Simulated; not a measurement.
# Ag (Fm-3m) as a conductor: channels at the Fermi level, part 2 of 2

Wanted: the ballistic conductance of Ag (Fm-3m) along low-index directions, as a figure of merit for narrow wires.

unnamed code; plane-wave DFT, PBE, fully relativistic PAW files, spin-orbit coupling; ballistic transport by layer matching (Landauer), zero bias.

So far, lead conductance per cell (G₀): step 3 (current along the normal of (100)) 0.915.

**4. Current along the normal of (110)**

The cell is set up so that its first two vectors span the (110) plane. A perfect crystal passes every channel, so the count of right-moving states at the Fermi level is the result.

This run holds the same structure in another cell (b 2.889 → 4.085 Å, c 4.085 → 2.889 Å).

Input file input.yaml:

```yaml
crystal:
  lattice:
    - [2.8888847545, 0.0, 0.0]
    - [0.0, 4.0855, 0.0]
    - [0.0, 0.0, 2.8888847545]
  atoms:
    - { symbol: Ag, position: [0.0, 0.0, 0.0] }
    - { symbol: Ag, position: [0.5, 0.5, 0.5] }
hamiltonian:
  xc: pbe
  pseudopotentials: { kind: paw_fr }
scf:
  occupations: { method: fermi_dirac, width: 0.1 }
magnetization:
  noncollinear: true
  spin_orbit: true
kpoints:
  mp_grid: { grid: [14, 10, 14] }
output:
  transmission:
    leads: [[0, 0]]
    kmesh: [26, 18]
    e_range: [-0.27, 0.27]
    de: 0.036
```

On the command line:

```sh
$ dft run input.yaml --threads 2 --pin off --max-ram 4096MiB --backend cpu --events-out ev --progress --plain --runs-dir out
```

Numbers of over 12 decimals in the logs are rounded to 6 here.

The program printed:

```text
[...]
Crystal: 2 atoms, lattice volume = 34.096 Å³
Basis set: ecut = 420 eV, 673 PW (Γ)
Bands: 46, of which v1, the nominal top of the filled ones, is band 38 counted from 1 (37 counted from 0)
Symmetry: 32 space group operations + 32 with time reversal
[...]
k-points: 216 of 1960
Projection manifold: j_resolved (fully-relativistic pseudo-atomic orbitals)
[...]
SCF iter   1: F=—  HF=-15186.290285 eV  |F-HF|=—  |Δ(HF+E_count)|=         —  Δρ=6.97e-2  dr2=1.77e0  dr2_m=0.00e0 (ungated)  ethr=3.10e-3  |M|=0.00e0 ∫|m|=0.00e0 μB  |m|>n=0.0e0 m-floor=0.0e0 τ_xc=0.0e0  β_m=0.30  ⟨swp⟩=8.0  Hψ=23621  notcnv=0  defer=116
[...]
SCF iter   8: F=-15185.798423 eV  HF=-15185.798423 eV  |F-HF|=1.35e-9  |Δ(HF+E_count)|=   1.96e-8  Δρ=5.29e-6  dr2=8.22e-9  dr2_m=0.00e0 (ungated)  ethr=2.63e-10  |M|=0.00e0 ∫|m|=0.00e0 μB  |m|>n=0.0e0 m-floor=0.0e0 τ_xc=0.0e0  ⟨swp⟩=7.4  Hψ=14718  notcnv=0
SCF 1 converged in 8 iterations: F = -15185.798423 eV  dr2 = 8.22e-9
[...]
transmission: 56 of 560 steps passed
transmission: 112 of 560 steps passed
[...]
transmission: 560 of 560 steps passed
SCF converged after 8 iterations
Magnetization: |M| = 0.0000 μB,  M = (+0.0000, +0.0000, +0.0000) μB
Absolute magnetization: 0.0000 μB (∫|m|)
  site 0: m = (+0.0000, +0.0000, +0.0000) μB, |m| = 0.0000 μB  (R = 1.19 Å)
  site 1: m = (+0.0000, +0.0000, +0.0000) μB, |m| = 0.0000 μB  (R = 1.19 Å)
Free energy (F): -15185.798423 eV
[...]
Internal energy: -15185.781314 eV  (E = F + TS)
E sigma→0 (E₀):  -15185.789868 eV
Entropy (-TS):   -0.017108 eV (-8.554 meV/atom)
Fermi energy:    17.393858 eV
[...]
--- Band table (eV; the first three rows and the last of 216) ---
  k-point 0: bands = [... 34 lower, 14.5089, 14.5089, 14.8374, 14.8374, 18.9460, 18.9460, 24.1205, 24.1205, ... 4 higher]
  k-point 1: bands = [... 34 lower, 14.4028, 14.4028, 14.7534, 14.7534, 19.2376, 19.2376, 24.1301, 24.1301, ... 4 higher]
  k-point 2: bands = [... 34 lower, 14.1825, 14.1825, 14.6197, 14.6197, 19.9973, 19.9973, 24.1465, 24.1465, ... 4 higher]
  k-point 215: bands = [... 34 lower, 14.6529, 14.6529, 23.1494, 23.1494, 23.1494, 23.1494, 23.4802, 23.4802, ... 4 higher]
--- Transmission ---
  basis      : 101 plane waves across, 4 finite elements along
  points     : 140, standing for a mesh of 26 x 18
[...]
crystal 0  : Ag2, at the sites [0, 0], period 2.8889 Å: whole cells are its period
[...]
filled         : 23.6 meV under the level at which it is neutral
    channels       : 2.764957e0 of both spins
[...]
slowest decay  : 0.0621 /Å at (0.0769, 0.5000)
```

Wall time 24 min (2 threads of Arm Neoverse N1, shared host); peak memory 0.68 GiB; 37 min of CPU time.

Numbers from this step:

| Item | Value |
| --- | --- |
| cell area | 11.80 Å² |
| ballistic conductance of the lead | 9.02e14 S/m² |
| estimated errors of the lead's conductance | 0, 4.7, 0.3 % (band edges, k-mesh, distance from neutral) |
| lead conductance per cell | 1.375 G₀ |

Both spins together. Open channels, zone mean, lead against energy, zero at the Fermi level:

```csv
energy (eV),"open channels, zone mean, lead"
-0.270,2.73
-0.234,2.73
-0.198,2.73
-0.162,2.73
-0.126,2.70
-0.090,2.71
-0.054,2.71
-0.018,2.75
0.018,2.76
0.054,2.76
0.090,2.77
0.126,2.74
0.162,2.77
0.198,2.79
0.234,2.83
0.270,2.88
```

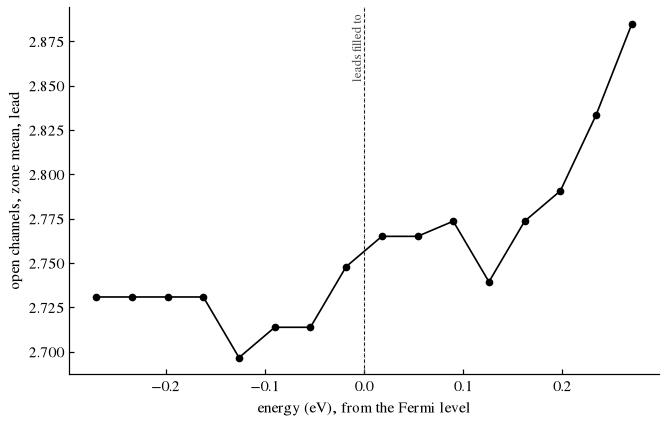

Open channels, zone mean, lead against energy.

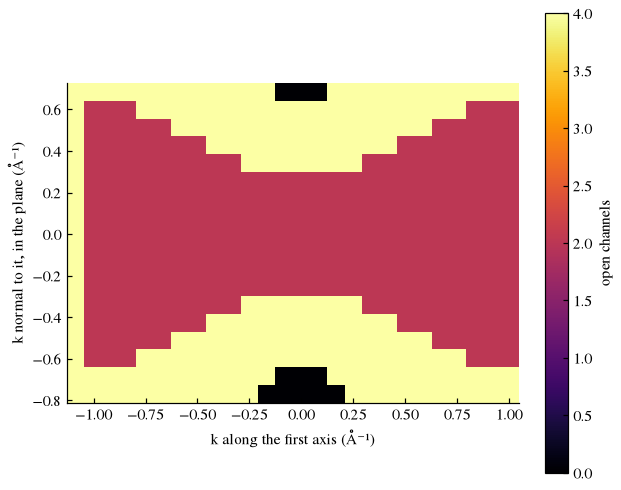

Open channels over k1 and k2. At -0.0180 eV from the Fermi level (the log's summary may quote the solved energy on the other side of it), spin spinor.

Spin spinor, k parallel (0, 0); listed up to 1.5 Å⁻¹. Table of Im kz of the slowest decaying states by energy, zero at the Fermi level:

```
energy (eV)  decay 1 (Å⁻¹)  decay 2 (Å⁻¹)  decay 3 (Å⁻¹)  decay 4 (Å⁻¹)
     -0.270          0.310          0.736          0.771          0.985
     -0.234          0.309          0.738          0.772          0.986
     -0.198          0.307          0.740          0.773          0.988
     -0.162          0.306          0.742          0.774          0.990
     -0.126          0.304          0.744          0.775          0.991
     -0.090          0.302          0.746          0.775          0.993
     -0.054          0.301          0.748          0.776          0.994
     -0.018          0.299          0.749          0.777          0.996
      0.018          0.297          0.751          0.778          0.997
      0.054          0.295          0.753          0.779          0.999
      0.090          0.293          0.754          0.780           1.00
      0.126          0.290          0.756          0.781           1.00
      0.162          0.288          0.757          0.781           1.00
      0.198          0.285          0.759          0.782           1.00
      0.234          0.283          0.760          0.783           1.01
      0.270          0.280          0.762          0.784           1.01
```

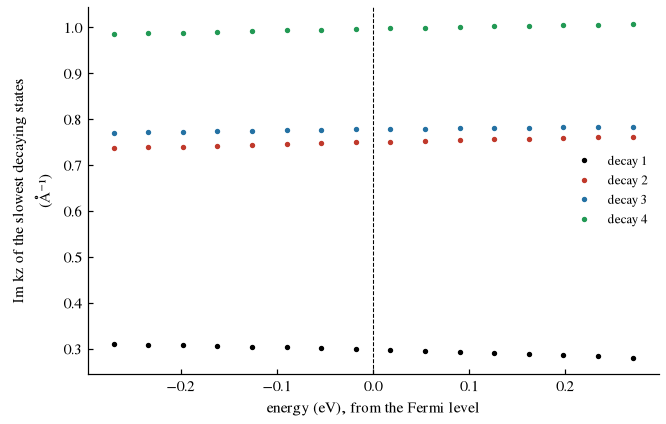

Im kz of the slowest decaying states against energy.

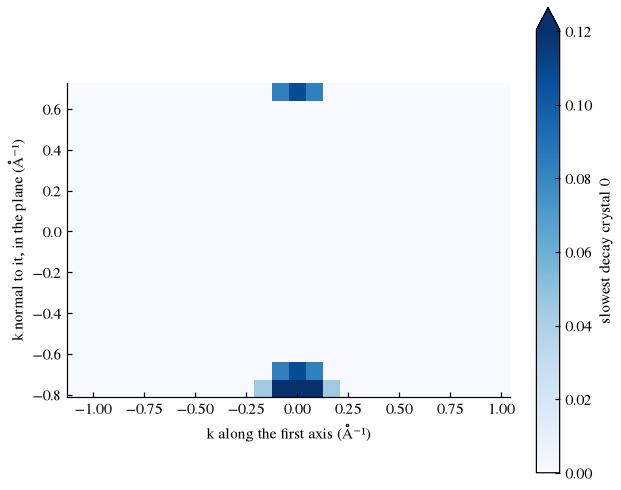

Slowest decay crystal 0 over k1 and k2. At -0.0180 eV from the Fermi level (the log's summary may quote the solved energy on the other side of it), spin spinor.

The ballistic conductance of the lead is 9.0e14 S/m², 6.2 % over the 8.5e14 S/m² of the last finished run, no more than the error estimates, leads' steps apart, of 4.8 and 4.7 % together.

**5. Current along the normal of (111)**

System of this step: Ag. It takes space group Fm-3m (No. 225, cubic). Conventional cell: a = 4.085 Å, b = 4.085 Å, c = 4.085 Å, α = 90.00°, β = 90.00°, γ = 90.00°. Nearest to Ag lie 12 Ag at 2.89 Å. built on the (1 1 1) plane.

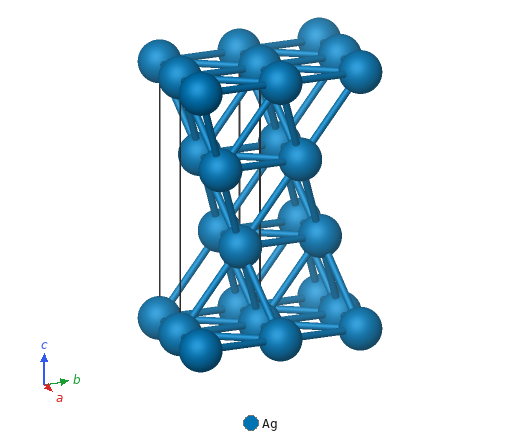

The cell of this step (silver blue). 2×2×1 cells are drawn. Some periodic images of atoms are drawn too.

input.yaml, the sections that differ from step 4:

```yaml
crystal:
  lattice:
    - [2.8888847545, 0.0, 0.0]
    - [-1.4444423773, 2.501847586, 0.0]
    - [0.0, 0.0, 7.0762935743]
  atoms:
    - { symbol: Ag, position: [0.0, 0.0, 0.0] }
    - { symbol: Ag, position: [0.3333333333, 0.6666666667, 0.3333333333] }
    - { symbol: Ag, position: [0.6666666667, 0.3333333333, 0.6666666667] }
kpoints:
  mp_grid: { grid: [16, 16, 6] }
output:
  transmission:
    leads: [[0, 0]]
    kmesh: [28, 28]
    e_range: [-0.27, 0.27]
    de: 0.036
# hamiltonian, scf, magnetization: as in step 4
```

The program printed:

```text
[...]
Crystal: 3 atoms, lattice volume = 51.144 Å³
Basis set: ecut = 420 eV, 995 PW (Γ)
Bands: 70, of which v1, the nominal top of the filled ones, is band 57 counted from 1 (56 counted from 0)
Symmetry: 36 space group operations + 36 with time reversal
[...]
k-points: 162 of 1536
Projection manifold: j_resolved (fully-relativistic pseudo-atomic orbitals)
[...]
SCF iter   1: F=—  HF=-22779.436686 eV  |F-HF|=—  |Δ(HF+E_count)|=         —  Δρ=6.98e-2  dr2=2.67e0  dr2_m=0.00e0 (ungated)  ethr=3.10e-3  |M|=0.00e0 ∫|m|=0.00e0 μB  |m|>n=0.0e0 m-floor=0.0e0 τ_xc=0.0e0  β_m=0.30  ⟨swp⟩=7.7  Hψ=27187  notcnv=0  defer=282
[...]
SCF iter   8: F=-22778.700056 eV  HF=-22778.700056 eV  |F-HF|=2.18e-9  |Δ(HF+E_count)|=   4.62e-8  Δρ=5.54e-6  dr2=1.37e-8  dr2_m=0.00e0 (ungated)  ethr=1.75e-10  |M|=0.00e0 ∫|m|=0.00e0 μB  |m|>n=0.0e0 m-floor=0.0e0 τ_xc=0.0e0  ⟨swp⟩=7.9  Hψ=17498  notcnv=0
SCF 1 converged in 8 iterations: F = -22778.700056 eV  dr2 = 1.37e-8
[...]
transmission: 72 of 720 steps passed
transmission: 144 of 720 steps passed
[...]
transmission: 720 of 720 steps passed
SCF converged after 8 iterations
Magnetization: |M| = 0.0000 μB,  M = (+0.0000, +0.0000, +0.0000) μB
Absolute magnetization: 0.0000 μB (∫|m|)
  site 0: m = (+0.0000, +0.0000, +0.0000) μB, |m| = 0.0000 μB  (R = 1.19 Å)
  site 1: m = (+0.0000, +0.0000, +0.0000) μB, |m| = 0.0000 μB  (R = 1.19 Å)
  site 2: m = (+0.0000, +0.0000, +0.0000) μB, |m| = 0.0000 μB  (R = 1.19 Å)
Free energy (F): -22778.700056 eV
[...]
Internal energy: -22778.675196 eV  (E = F + TS)
E sigma→0 (E₀):  -22778.687626 eV
Entropy (-TS):   -0.024859 eV (-8.286 meV/atom)
Fermi energy:    17.395648 eV
[...]
--- Band table (eV; the first three rows and the last of 162) ---
  k-point 0: bands = [... 53 lower, 14.1617, 14.1617, 14.1617, 14.1915, 14.1915, 14.1915, 14.1915, 25.3301, ... 9 higher]
  k-point 1: bands = [... 53 lower, 13.9953, 14.1287, 14.1287, 14.3750, 14.3750, 15.2022, 15.2022, 23.3811, ... 9 higher]
  k-point 2: bands = [... 53 lower, 13.8309, 14.2789, 14.2789, 14.5046, 14.5046, 16.3469, 16.3469, 21.7500, ... 9 higher]
  k-point 161: bands = [... 53 lower, 14.4752, 20.2228, 20.2228, 20.2228, 20.2228, 21.7298, 21.7298, 22.1107, ... 9 higher]
--- Transmission ---
  basis      : 61 plane waves across, 9 finite elements along
  points     : 80, standing for a mesh of 28 x 28
[...]
crystal 0  : Ag3, at the sites [0, 0], period 7.0763 Å: whole cells are its period
[...]
filled         : 33.4 meV under the level at which it is neutral
    channels       : 1.568878e0 of both spins
[...]
slowest decay  : 0.0262 /Å at (0.0714, 0.0000)
```

Run time: 9.9 min. Hardware: 2 threads; peak memory 0.95 GiB.

This step gave:

- free energy: -22778.7001 eV
- energy at zero smearing: -22778.6876 eV
- Fermi energy: 17.40 eV
- cell area: 7.228 Å²
- ballistic conductance of the lead: 8.45e14 S/m²
- estimated errors of the lead's conductance: 0, 4, 0.2 % (band edges, k-mesh, distance from neutral)
- lead conductance per cell: 0.7880 G₀

Both spins together. Open channels, zone mean, lead against energy, zero at the Fermi level:

```
energy (eV)  open channels, zone mean, lead
     -0.270                            1.58
     -0.234                            1.58
     -0.198                            1.58
     -0.162                            1.58
     -0.126                            1.58
     -0.090                            1.58
     -0.054                            1.58
     -0.018                            1.58
      0.018                            1.57
      0.054                            1.57
      0.090                            1.57
      0.126                            1.57
      0.162                            1.63
      0.198                            1.69
      0.234                            1.72
      0.270                            1.72
```

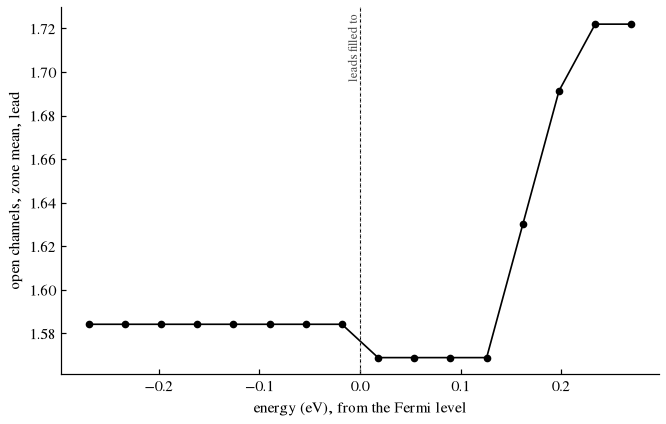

Open channels, zone mean, lead against energy.

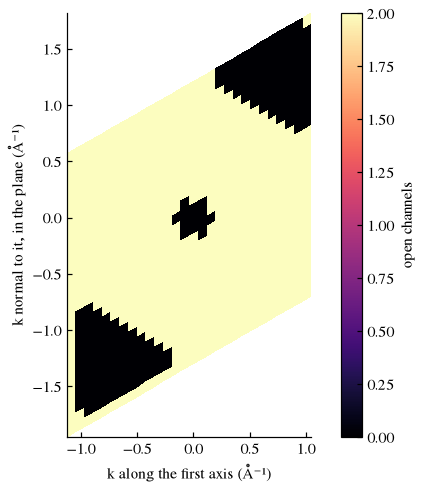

Open channels over k1 and k2. At -0.0180 eV from the Fermi level (the log's summary may quote the solved energy on the other side of it), spin spinor.

Spin spinor, k parallel (0, 0); listed up to 1.5 Å⁻¹. The Im kz of the slowest decaying states by energy, zero at the Fermi level:

| energy (eV) | decay 1 (Å⁻¹) | decay 2 (Å⁻¹) | decay 3 (Å⁻¹) | decay 4 (Å⁻¹) |
| --- | --- | --- | --- | --- |
| -0.270 | 0.0715 | 0.799 | 0.810 | 1.01 |
| -0.234 | 0.0779 | 0.802 | 0.812 | 1.01 |
| -0.198 | 0.0837 | 0.805 | 0.815 | 1.01 |
| -0.162 | 0.0890 | 0.808 | 0.818 | 1.01 |
| -0.126 | 0.0939 | 0.811 | 0.821 | 1.01 |
| -0.090 | 0.0984 | 0.814 | 0.823 | 1.01 |
| -0.054 | 0.103 | 0.817 | 0.826 | 1.01 |
| -0.018 | 0.107 | 0.819 | 0.828 | 1.01 |
| 0.018 | 0.110 | 0.822 | 0.831 | 1.01 |
| 0.054 | 0.114 | 0.825 | 0.833 | 1.02 |
| 0.090 | 0.117 | 0.828 | 0.836 | 1.02 |
| 0.126 | 0.120 | 0.830 | 0.838 | 1.02 |
| 0.162 | 0.123 | 0.833 | 0.841 | 1.02 |
| 0.198 | 0.126 | 0.835 | 0.843 | 1.02 |
| 0.234 | 0.129 | 0.838 | 0.845 | 1.02 |
| 0.270 | 0.131 | 0.840 | 0.848 | 1.02 |

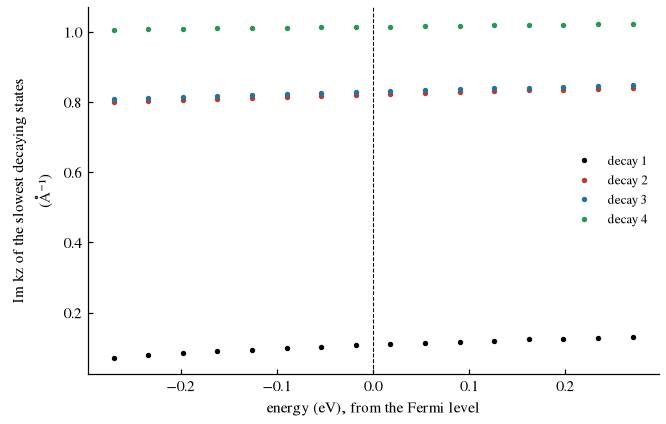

Im kz of the slowest decaying states against energy.

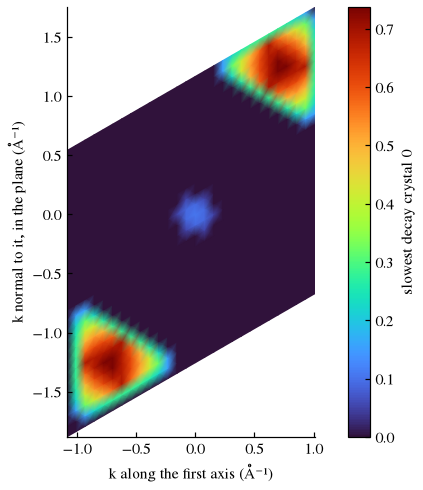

Slowest decay crystal 0 over k1 and k2. At -0.0180 eV from the Fermi level (the log's summary may quote the solved energy on the other side of it), spin spinor.

The ballistic conductance of the lead is 8.4e14 S/m², 6.4 % under the 9.0e14 S/m² of the last finished run, no more than the error estimates, leads' steps apart, of 4.7 and 4 % together.

**6. Current along the normal of (100), with changed settings**

This step: plane-wave DFT, PBE, fully relativistic PAW files, spin-orbit coupling; ballistic transport by layer matching (Landauer), zero bias; changed: crystal.lattice = "Lattice", scf.max_iter = 75.

System of this step: Ag. Symmetry: Fm-3m, No. 225, cubic system. Conventional cell: a = 4.085 Å, b = 4.085 Å, c = 4.085 Å, α = 90.00°, β = 90.00°, γ = 90.00°. Nearest to Ag lie 12 Ag at 2.89 Å. built on the (1 0 0) plane.

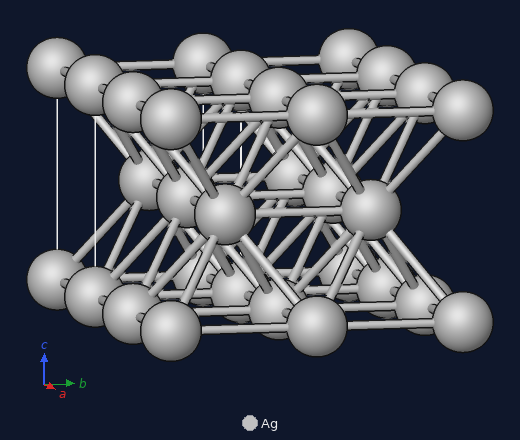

The cell of this step (silver light grey). 3×2×1 cells are drawn. Some periodic images of atoms are drawn too.

input.yaml, the sections that differ from step 5:

```yaml
crystal:
  Lattice:
    - [2.8888847545, 0.0, 0.0]
    - [0.0, 2.8888847545, 0.0]
    - [0.0, 0.0, 4.0855]
  atoms:
    - { symbol: Ag, position: [0.0, 0.0, 0.0] }
    - { symbol: Ag, position: [0.5, 0.5, 0.5] }
scf:
  occupations: { method: fermi_dirac, width: 0.1 }
  max_iter: 75
kpoints:
  mp_grid: { grid: [14, 14, 10] }
output:
  transmission:
    leads: [[0, 0]]
    kmesh: [26, 26]
    e_range: [-0.27, 0.27]
    de: 0.036
# hamiltonian, magnetization: as in step 5
```

The program printed:

```text
Error: YAML parse error: error: line 2 column 3: unknown field `Lattice`, expected one of checkpoint, saddle_side, structure_sha256, lattice, periodic, space_group, setting, atoms, reduce_to_primitive, conventional_axes, supercell, defects, symmetry, host
 --> <input>:2:3
  |
1 | crystal:
2 |   Lattice:
  |   ^ unknown field `Lattice`, expected one of checkpoint, saddle_side, structure_sha256, lattice, periodic, space_group, setting, atoms, reduce_to_primitive, conventional_axes, supercell, defects, symmetry, host
3 |     - [2.8888847545, 0.0, 0.0]
4 |     - [0.0, 2.8888847545, 0.0]
  |
```

It took 0.03 s on 2 threads; peak memory 0.018 GiB.

The input was rejected at the start.

The program's message: “Error: YAML parse error: error: line 2 column 3: unknown field `Lattice`, expected one of checkpoint, saddle_side, structure_sha256, lattice, periodic, space_group, setting, atoms, reduce_to_primitive …”

A key was misspelt on purpose.

**7. Current along the normal of (100), with changed settings (run 2)**

A repeat with other settings, which the program refuses.

This step: plane-wave DFT, PBE, fully relativistic PAW files, spin-orbit coupling; ballistic transport by layer matching (Landauer), zero bias; changed: accuracy = "low", crystal.symmetry = {"detect": false}, scf.algorithm = "direct_min".

input.yaml, the sections that differ from step 6:

```yaml
crystal:
  lattice:
    - [2.8888847545, 0.0, 0.0]
    - [0.0, 2.8888847545, 0.0]
    - [0.0, 0.0, 4.0855]
  atoms:
    - { symbol: Ag, position: [0.0, 0.0, 0.0] }
    - { symbol: Ag, position: [0.5, 0.5, 0.5] }
  symmetry: { detect: false }
scf:
  occupations: { method: fermi_dirac, width: 0.1 }
  algorithm: direct_min
accuracy: low
# hamiltonian, magnetization, kpoints, output: as in step 6
```

The program printed:

```text
Engine: dft, aarch64-unknown-linux-gnu
Pseudopotentials: kind: paw_fr
Pseudopotential: Ag, paw_fr, valence charge 19, recommended cutoff 420 eV (normal), Ag.paw#standard-fr
Functional definition: PBE
  parameter kappa = 0.804
  parameter beta = 0.066725
  exchange = pbe_x(kappa = kappa, mu = beta*pi^2/3)
  correlation = pbe_c(beta = beta)
non-collinear run that drives no moment, with spin-orbit: no starting moment large enough to seed its density (crystal.atoms[].spin), no starting occupations that ask for one, no magnetisation constraint and no magnetic field, so the semilocal B_xc is pinned to zero
Error: memory limit exceeded: the `scf loop` phase needs 17.63 GiB against the run's memory maximum of 4.00 GiB; largest carriers: free-energy minimisation 15.24 GiB, wavefunctions 1.79 GiB, unmodelled-tail allowance 0.30 GiB, non-local projections 0.14 GiB, plane-wave basis 0.09 GiB; non-local projections is the array of inner products of the pseudopotential's projectors with the orbitals, which an SCF loop keeps be [...]
with nothing else changed it takes a maximum of at least 17.63 GiB, with nothing to spare, and 19.40 GiB leaves up to a tenth: --max-ram 19.40GiB where that set the maximum, else more of the term that did, and with no share typed, where 19.40 GiB is over 0.88 of the host's memory or its container's limit, a share of 0.88 or more that holds the maximum too (--max-ram-frac F), where one does; The budget is ten eleventh [...]
```

It took 0.99 s on 2 threads; peak memory 0.32 GiB.

The program refused the input before any cycle.

The program's message: “Error: memory limit exceeded: the `scf loop` phase needs 17.63 GiB against the run's memory maximum of 4.00 GiB; largest carriers: free-energy minimisation 15.24 GiB, wavefunctions 1.79 GiB, unmodelle …”

**8. Results**

| Quantity | Value |
| --- | --- |
| Sharvin conductance along the normal of (100) | 8.5e14 S/m² |
| Sharvin conductance along the normal of (110) | 9.0e14 S/m² |
| Sharvin conductance along the normal of (111) | 8.4e14 S/m² |

In words: Ag (Fm-3m) conducts ballistically at 0.84 to 0.90×10¹⁵ S/m², near copper's free-electron value, G0 k_F²/4π = 1.14×10¹⁵ S/m² for k_F = 1.36 Å⁻¹. The mean over these directions is 0.87×10¹⁵ S/m²; for a spherical Fermi surface 3/(4 G/A) would give ρλ = 8.7×10⁻¹⁶ Ω m², and narrow wires want a small ρλ. The best direction conducts 6.8 % more than the worst; with an error estimate of up to 4.8 % on each value, that isn't resolved. A ballistic conductance counts channels; it says nothing of how often electrons scatter.

[Logs are printed without paths, hosts, clocks, repeated set-up lines and the standing remarks that a program may print on its own settings, such as how far it seeks lower states.]

[Hosts, paths, dates, database ids (printed as entryN), source tags and the programs' standing remarks are cut or masked in the printed files.]
